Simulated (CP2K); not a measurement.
## A series of single points on CoCN

System: CoCN (R3m, 3 atoms in the cell).
Method: Kohn-Sham DFT of a periodic cell, PBE, GTH-PBE with UZH-TZVP basis, spin-polarised (CP2K 2026.2).

The 6 runs differ only in the geometry, by an even scaling of the cell at fixed fractional positions. The structure derives from a Materials Project entry.

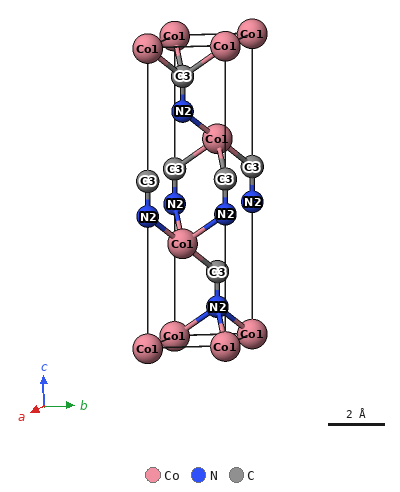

Figure 1. The structure of run 4 (ball-and-stick view of the cell 3 times as large as that of the calculation, set on its symmetry axes, seen slightly off an axis; atoms are numbered from 1 in the order of the input). An atom can appear more than once, as a periodic image.

### Input of run 4
```
&GLOBAL
  PROJECT cocn_eos
  RUN_TYPE ENERGY_FORCE
  PRINT_LEVEL LOW
&END GLOBAL
&FORCE_EVAL
  METHOD QS
  STRESS_TENSOR ANALYTICAL
  &DFT
    BASIS_SET_FILE_NAME BASIS_MOLOPT_UZH
    POTENTIAL_FILE_NAME POTENTIAL_UZH
    UKS T
    MULTIPLICITY 3
    WFN_RESTART_FILE_NAME previous-RESTART.kp
    &MGRID
      CUTOFF 850
      REL_CUTOFF 60
      NGRIDS 5
    &END MGRID
    &QS
      METHOD GPW
      EPS_DEFAULT 1.0E-10
    &END QS
    &KPOINTS
      SCHEME MONKHORST-PACK 11 11 11
      GAMMA_CENTERED T
      SYMMETRY T
      SYMMETRY_BACKEND SPGLIB
    &END KPOINTS
    &SCF
      SCF_GUESS RESTART
      EPS_SCF 1.0E-6
      MAX_SCF 150
      ADDED_MOS 15 17
      CHOLESKY OFF
      EPS_EIGVAL 1.0E-7
      &DIAGONALIZATION ON
        ALGORITHM STANDARD
      &END DIAGONALIZATION
      &MIXING ON
        METHOD PULAY_MIXING
        ALPHA 0.4
        BETA 1.5
        NBUFFER 6
      &END MIXING
      &SMEAR ON
        METHOD FERMI_DIRAC
        ELECTRONIC_TEMPERATURE [K] 580.226
      &END SMEAR
    &END SCF
    &XC
      &XC_FUNCTIONAL PBE
      &END XC_FUNCTIONAL
    &END XC
    &PRINT
      &KPOINTS ON
      &END KPOINTS
      &MULLIKEN ON
      &END MULLIKEN
      &MO ON
        ENERGIES T
        OCCUPATION_NUMBERS T
        &EACH
          QS_SCF 0
        &END EACH
        ADD_LAST NUMERIC
      &END MO
    &END PRINT
  &END DFT
  &SUBSYS
    &CELL
      ABC 3.9798510232 3.9798510232 3.9798510232
      ALPHA_BETA_GAMMA 41.5384174527 41.5384174521 41.5384174514
      PERIODIC XYZ
    &END CELL
    &COORD
      SCALED
      Co  0.0025050000 0.0025050000 0.0025050000
      N   0.5618340000 0.5618340000 0.5618340000
      C   0.4448776700 0.4448776700 0.4448776700
    &END COORD
    &KIND Co
      BASIS_SET TZVP-MOLOPT-PBE-GTH-q17
      POTENTIAL GTH-PBE-q17
      MAGNETIZATION 2.0
    &END KIND
    &KIND N
      BASIS_SET TZVP-MOLOPT-PBE-GTH-q5
      POTENTIAL GTH-PBE-q5
    &END KIND
    &KIND C
      BASIS_SET TZVP-MOLOPT-PBE-GTH-q4
      POTENTIAL GTH-PBE-q4
    &END KIND
    &PRINT
      &ATOMIC_COORDINATES ON
      &END ATOMIC_COORDINATES
      &CELL ON
      &END CELL
    &END PRINT
  &END SUBSYS
  &PRINT
    &FORCES ON
    &END FORCES
    &STRESS_TENSOR ON
    &END STRESS_TENSOR
  &END PRINT
&END FORCE_EVAL
```

Command:
```bash
OMP_NUM_THREADS=1 cp2k.psmp -i cocn_eos.inp -o cocn_eos.out
```

Lattice vectors (Å) and fractional positions of run 4:
```
   3.979851    0.000000    0.000000
   2.978963    2.639127    0.000000
   2.978963    1.129770    2.385081
Co  0.002505  0.002505  0.002505
N   0.561834  0.561834  0.561834
C   0.444878  0.444878  0.444878
```

Run 2 has the same physical settings and fractional positions; its lattice vectors (Å) are:
```
   3.900233    0.000000    0.000000
   2.919368    2.586330    0.000000
   2.919368    1.107169    2.337366
```

### Results, with one run withheld

| run | volume per atom (Å³) | free energy per atom, from the lowest run given (meV) | pressure (GPa) |
| --- | --- | --- | --- |
| 1 | 7.695 | 31.08 | 21.30 |
| 2 | 7.859 | ? | ? |
| 3 | 8.023 | 2.51 | 7.15 |
| 4 | 8.350 | 0.00 | −4.29 |
| 5 | 8.514 | 6.91 | −9.16 |
| 6 | 8.678 | 18.55 | −13.53 |

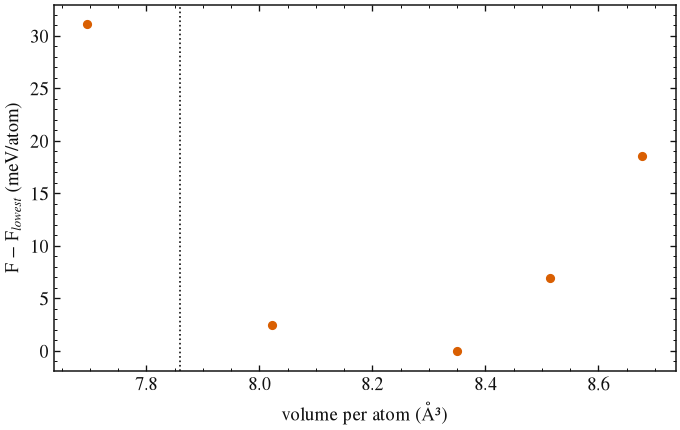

Figure 2. Free energy per atom of the runs given; the dotted line marks run 2.

Fit the runs given and predict run 2.

A cubic polynomial in V^(−2/3) (the Birch–Murnaghan form), fitted to the 5 runs given, misses them by under 0.01 meV per atom. With x = V^(−2/3) − 0.24514 Å⁻², it reads F = −1.7243 − 210.86 x + 2.6785e+05 x² + 1.752e+05 x³ (meV per atom). At run 2 it gives 13.18 meV per atom, and the run itself gives 13.18. The slope of the fit gives a pressure −dF/dV of 13.83 GPa there, and the run prints 13.85 GPa. The fit has its minimum at 8.219 Å³ per atom, where V d²F/dV² gives 280 GPa. Cell shape and fractional positions are held, so this is the stiffness under even scaling; the relaxed bulk modulus wasn't computed.

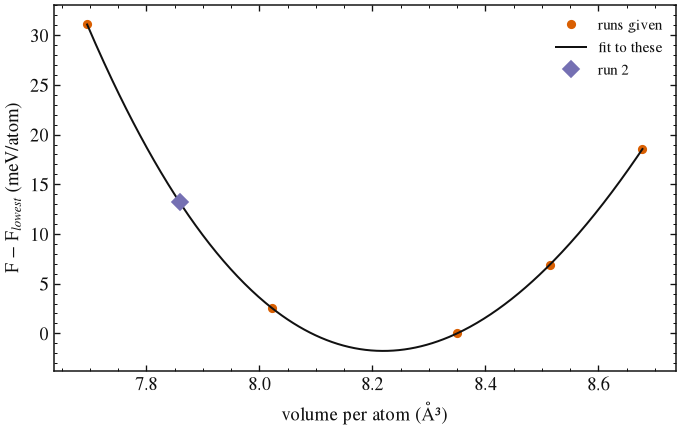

Figure 3. The fit and the withheld run.

### Some lines of the output (run 2)
```
[...]
 CELL| Volume [angstrom^3]:                                            23.577692
 CELL_REF| Volume [angstrom^3]:                                        23.577692
                        Smear method:                                FERMI_DIRAC
  Step     Update method      Time    Convergence         Total energy    Change
  Fermi energy:                                                 0.41672229344616
  Total energy:                                              -160.97220238735824
  Total energy (extrapolated to T->0):                       -160.97206690907868
 MO| E(Fermi):            0.416722 a.u.         11.339590 eV
```

Time and hardware: 6 timed runs behind this (PBE single point; inputs of 3 atoms) took 2.7 to 2.9 min of wall time each (median 2.7 min), on one thread of Arm Neoverse V2. The hosts were shared, so the times are rough.
